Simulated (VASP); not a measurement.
Geometry relaxation of CdS (part 1 of 2)

CdS (2 atoms in the cell), computed with Kohn-Sham DFT of a periodic cell, PBE, VASP PAW PBE potentials, recommended, no spin polarisation (VASP 6.6.1).

The structure derives from an entry of the Crystallography Open Database.

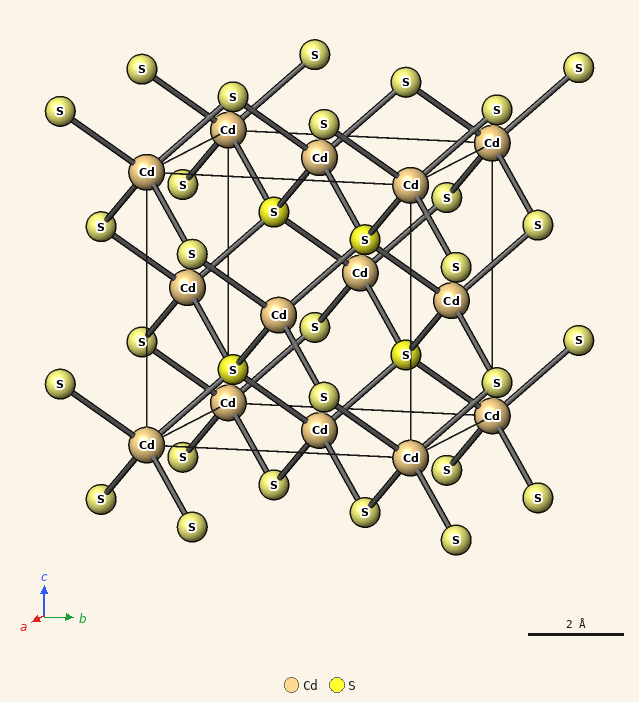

*The input geometry (ball-and-stick view of the cell 4 times as large as that of the calculation, set on its symmetry axes, seen slightly off an axis; neighbours outside the cell are drawn fainter). An atom can appear more than once, as a periodic image.*

Near neighbours in the periodic cell (some may lie outside the picture): Cd has 4 S at 2.53 Å; S has 4 Cd at 2.53 Å.

### Results in brief

```csv
quantity,value
outcome,converged
space group (tolerance 0.01 Å),F-43m (216)
electrons treated,18
free energy,−6.1473 eV
gap on the k-point mesh,1.03 eV
pressure,0.01 GPa
final volume,52.31 Å³
largest force (length of the vector) at the end,under 0.001 eV/Å
final cell,"a = 4.198 Å, b = 4.198 Å, c = 4.198 Å, α = 60.00°, β = 60.00°, γ = 60.00°"
hardware,"1 thread of Intel Xeon (Sapphire Rapids), 360 GiB of memory available, shared host"
wall time,56 s
peak memory,0.2 GiB
```

### Remarks

The volume changed by more than 5 % on the plane waves of the start, so the result carries a basis error; a second relaxation from the end is advised.

### INCAR
```
PREC = Accurate ; ENCUT = 520
EDIFF = 1E-7 ; ISMEAR = 0
SIGMA = 0.02 ; LREAL = F
LASPH = T ; NELM = 80
ALGO = Normal ; ISIF = 3
LWAVE = F ; LCHARG = F
GGA = PE ; IBRION = 2
NSW = 80 ; EDIFFG = -0.15
```

### KPOINTS
```
Automatic mesh
0
Gamma
  10 10 10
```

### POSCAR
```
CdS
1.0
    0.0000000000      2.9165000000      2.9165000000
    2.9165000000      0.0000000000      2.9165000000
    2.9165000000      2.9165000000      0.0000000000
Cd S
1 1
Direct
    0.0000000000      0.0000000000      0.0000000000
    0.2500000000      0.2500000000      0.2500000000
```

Command:
```bash
cat potpaw_PBE.64/Cd/POTCAR potpaw_PBE.64/S/POTCAR > POTCAR
mpirun -np 1 vasp_std > vasp.out
```

### OSZICAR
```
N       E                     dE             d eps       ncg     rms          rms(c)
DAV:   1     0.110157871389E+03    0.11016E+03   -0.93000E+03  1238   0.127E+03
DAV:   2    -0.185372619167E+01   -0.11201E+03   -0.10692E+03  1437   0.294E+02
DAV:   3    -0.663036258868E+01   -0.47766E+01   -0.47650E+01  1447   0.637E+01
DAV:   4    -0.666502446896E+01   -0.34662E-01   -0.34658E-01  1372   0.544E+00
DAV:   5    -0.666553870112E+01   -0.51423E-03   -0.51423E-03  1482   0.645E-01    0.812E+00
DAV:   6    -0.614009306643E+01    0.52545E+00   -0.10428E+00  1751   0.142E+01    0.645E+00
DAV:   7    -0.612126426221E+01    0.18829E-01   -0.21590E-01  1257   0.373E+00    0.321E+00
DAV:   8    -0.612154241932E+01   -0.27816E-03   -0.21178E-02  1322   0.223E+00    0.310E-01
DAV:   9    -0.612132361968E+01    0.21880E-03   -0.29646E-03  1427   0.928E-01    0.790E-02
DAV:  10    -0.612146472279E+01   -0.14110E-03   -0.30365E-04  1297   0.192E-01    0.780E-02
DAV:  11    -0.612154426619E+01   -0.79543E-04   -0.12992E-04  1270   0.133E-01    0.184E-02
DAV:  12    -0.612153287784E+01    0.11388E-04   -0.57312E-05  1493   0.113E-01    0.944E-03
DAV:  13    -0.612153413329E+01   -0.12555E-05   -0.56832E-06  1242   0.183E-02    0.801E-03
DAV:  14    -0.612153401805E+01    0.11524E-06   -0.18782E-07  1268   0.459E-03    0.350E-03
DAV:  15    -0.612153395594E+01    0.62111E-07   -0.72570E-08   856   0.219E-03
   1 F= -.61215340E+01 E0= -.61215340E+01  d E =-.612153E+01
       N       E                     dE             d eps       ncg     rms          rms(c)
DAV:   1    -0.696084791855E+01   -0.83931E+00   -0.17683E+01  1297   0.592E+01    0.805E+00
DAV:   2    -0.624334819328E+01    0.71750E+00   -0.16581E+00  1342   0.207E+01    0.286E+00
DAV:   3    -0.615664532166E+01    0.86703E-01   -0.20881E-01  1322   0.575E+00    0.254E+00
DAV:   4    -0.614528035983E+01    0.11365E-01   -0.13836E-02  1252   0.108E+00    0.621E-01
DAV:   5    -0.614445401042E+01    0.82635E-03   -0.22011E-03  1462   0.656E-01    0.134E-01
DAV:   6    -0.614447829444E+01   -0.24284E-04   -0.32987E-04  1242   0.229E-01    0.788E-02
DAV:   7    -0.614449482093E+01   -0.16526E-04   -0.31290E-05  1307   0.476E-02    0.271E-02
DAV:   8    -0.614449346036E+01    0.13606E-05   -0.76649E-06  1442   0.427E-02    0.259E-03
DAV:   9    -0.614449382867E+01   -0.36831E-06   -0.47558E-07  1247   0.640E-03    0.185E-03
DAV:  10    -0.614449398797E+01   -0.15931E-06   -0.15455E-08   891   0.190E-03    0.100E-03
DAV:  11    -0.614449397854E+01    0.94342E-08   -0.53895E-09   626   0.708E-04
   2 F= -.61444940E+01 E0= -.61444940E+01  d E =-.229600E-01
       N       E                     dE             d eps       ncg     rms          rms(c)
DAV:   1    -0.620361152626E+01   -0.59118E-01   -0.11605E+00  1312   0.145E+01    0.176E+00
DAV:   2    -0.615275598539E+01    0.50856E-01   -0.12894E-01  1357   0.579E+00    0.600E-01
DAV:   3    -0.614772570908E+01    0.50303E-02   -0.15161E-02  1277   0.143E+00    0.504E-01
DAV:   4    -0.614733837203E+01    0.38734E-03   -0.76656E-04  1247   0.326E-01    0.116E-01
DAV:   5    -0.614730773509E+01    0.30637E-04   -0.14236E-04  1502   0.186E-01    0.410E-02
DAV:   6    -0.614731486681E+01   -0.71317E-05   -0.24951E-05  1267   0.645E-02    0.158E-02
DAV:   7    -0.614731450969E+01    0.35712E-06   -0.19662E-06  1397   0.106E-02    0.780E-03
DAV:   8    -0.614731482010E+01   -0.31041E-06   -0.17845E-07   896   0.398E-03    0.105E-03
DAV:   9    -0.614731482790E+01   -0.77989E-08   -0.23859E-08   821   0.114E-03
   3 F= -.61473148E+01 E0= -.61473148E+01  d E =-.257809E-01
```

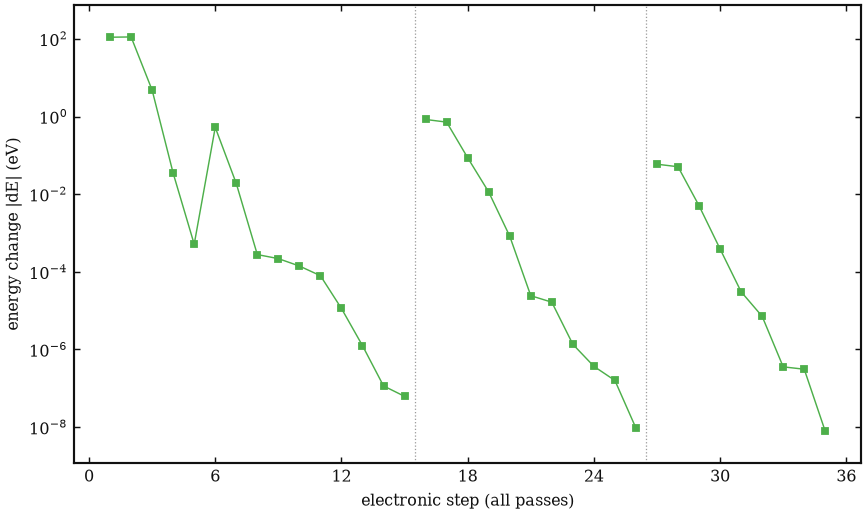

*Convergence of the self-consistent field: energy change |dE| against the electronic step. Each stretch between dotted lines is the SCF of one geometry step of a relaxation.*

The 3 ionic steps take 9 to 15 electronic steps each. The density is held fixed in the first few steps, and dE rises again when its update begins.

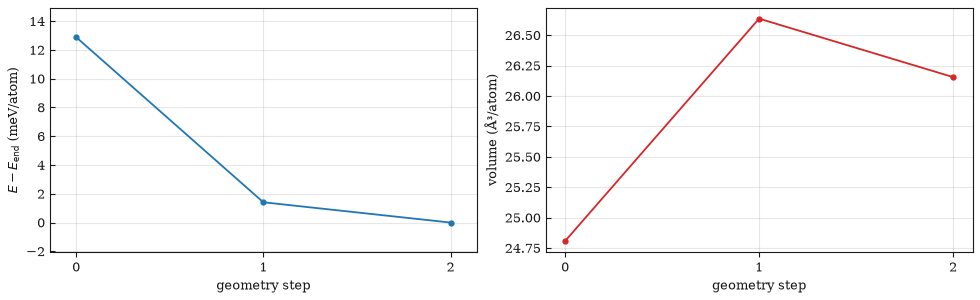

*Progress of the relaxation, step by step (steps are counted from 0).*

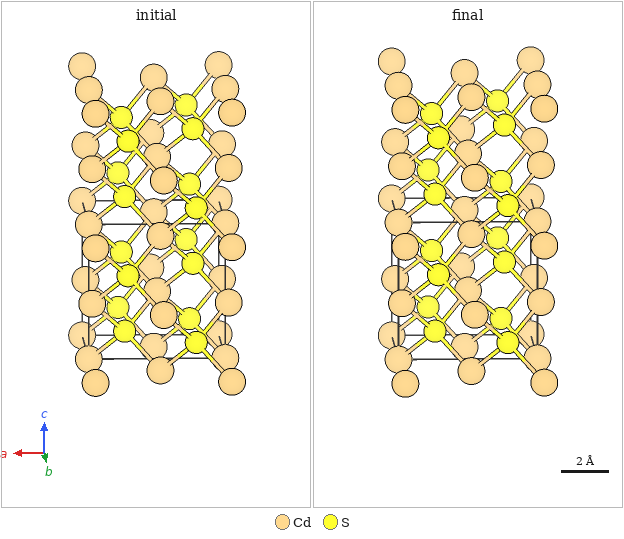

*Before (left) and after (right) the relaxation, at one scale (ball-and-stick view of the cell 4 times as large as that of the calculation, set on its symmetry axes, repeated 1 × 2 × 2, seen at an oblique angle).*

After 2 geometry steps the energy has fallen by 12.9 meV per atom. All forces vanish by symmetry, so only the cell relaxes. No atom moves by more than 0.005 Å relative to the cell. Cell: a = b = c 5.833 → 5.937 Å (+1.8 %). Volume +5.4 %. Among the contacts that change: Cd1–S2 2.526 → 2.571 Å. The space group stays F-43m (No. 216). (Atoms are counted from 1 in the order of the input.)

### Parts of OUTCAR
```
PREC = Accurate
   ENCUT = 520
   EDIFF = 1E-7
   ISMEAR = 0
   LREAL = F
   LASPH = T
   NELM = 80
   ISIF = 3
   GGA = PE
   IBRION = 2
   NSW = 80
   EDIFFG = -0.15

 ion  position               nearest neighbor table
   1  0.000  0.000  0.000-   2 2.53   2 2.53   2 2.53   2 2.53
   2  0.250  0.250  0.250-   1 2.53   1 2.53   1 2.53   1 2.53

  LATTYP: Found a face centered cubic cell.
 ALAT       =     5.8330000000

  Lattice vectors:

 A1 = (   0.0000000000,   2.9165000000,   2.9165000000)
 A2 = (   2.9165000000,   0.0000000000,   2.9165000000)
 A3 = (   2.9165000000,   2.9165000000,   0.0000000000)

Analysis of symmetry for initial positions (statically):
=====================================================================
 Subroutine PRICEL returns:
 Original cell was already a primitive cell.

 Routine SETGRP: Setting up the symmetry group for a
 face centered cubic supercell.

 Subroutine GETGRP returns: Found 24 space group operations
 (whereof 24 operations were pure point group operations)
 out of a pool of 48 trial point group operations.

The static configuration has the point symmetry T_d .

Analysis of symmetry for dynamics (positions and initial velocities):
=====================================================================
 Subroutine PRICEL returns:
 Original cell was already a primitive cell.

 Routine SETGRP: Setting up the symmetry group for a
 face centered cubic supercell.

 Subroutine GETGRP returns: Found 24 space group operations
 (whereof 24 operations were pure point group operations)
 out of a pool of 48 trial point group operations.

The dynamic configuration has the point symmetry T_d .

 Subroutine INISYM returns: Found 24 space group operations
 (whereof 24 operations are pure point group operations),
 and found     1 'primitive' translations

----------------------------------------------------------------------------------------

                                     Primitive cell

  volume of cell :      49.6153

  direct lattice vectors                    reciprocal lattice vectors
     0.000000000  2.916500000  2.916500000    -0.171438368  0.171438368  0.171438368
     2.916500000  0.000000000  2.916500000     0.171438368 -0.171438368  0.171438368
     2.916500000  2.916500000  0.000000000     0.171438368  0.171438368 -0.171438368

  length of vectors
     4.124553855  4.124553855  4.124553855     0.296939964  0.296939964  0.296939964

  position of ions in fractional coordinates (direct lattice)
     0.000000000  0.000000000  0.000000000
     0.250000000  0.250000000  0.250000000

  ion indices of the primitive-cell ions
   primitive index   ion index
                 1           1
                 2           2

----------------------------------------------------------------------------------------

 KPOINTS: Automatic mesh

Automatic generation of k-mesh.
 Grid dimensions read from file:
 generate k-points for:   10   10   10

 Generating k-lattice:

  Cartesian coordinates                     Fractional coordinates (reciprocal lattice)
    -0.017143837  0.017143837  0.017143837     0.100000000  0.000000000  0.000000000
     0.017143837 -0.017143837  0.017143837     0.000000000  0.100000000  0.000000000
     0.017143837  0.017143837 -0.017143837     0.000000000  0.000000000  0.100000000

  Length of vectors
     0.029693996  0.029693996  0.029693996

  Shift w.r.t. Gamma in fractional coordinates (k-lattice)
     0.000000000  0.000000000  0.000000000

 Subroutine IBZKPT returns following result:
 ===========================================

 Found     47 irreducible k-points:

 Following reciprocal coordinates:
            Coordinates               Weight
  0.000000  0.000000  0.000000      1.000000
  0.100000  0.000000  0.000000      8.000000
  0.200000  0.000000  0.000000      8.000000
  0.300000  0.000000  0.000000      8.000000
  0.400000  0.000000  0.000000      8.000000
  0.500000  0.000000  0.000000      4.000000
  0.100000  0.100000  0.000000      6.000000
  0.200000  0.100000  0.000000     24.000000
  0.300000  0.100000  0.000000     24.000000
  0.400000  0.100000  0.000000     24.000000
  0.500000  0.100000  0.000000     24.000000
 -0.400000  0.100000  0.000000     24.000000
 -0.300000  0.100000  0.000000     24.000000
 -0.200000  0.100000  0.000000     24.000000
 -0.100000  0.100000  0.000000     12.000000
  0.200000  0.200000  0.000000      6.000000
  0.300000  0.200000  0.000000     24.000000
  0.400000  0.200000  0.000000     24.000000
  0.500000  0.200000  0.000000     24.000000
 -0.400000  0.200000  0.000000     24.000000
 -0.300000  0.200000  0.000000     24.000000
 -0.200000  0.200000  0.000000     12.000000
  0.300000  0.300000  0.000000      6.000000
  0.400000  0.300000  0.000000     24.000000
 [... further k-points ...]
```
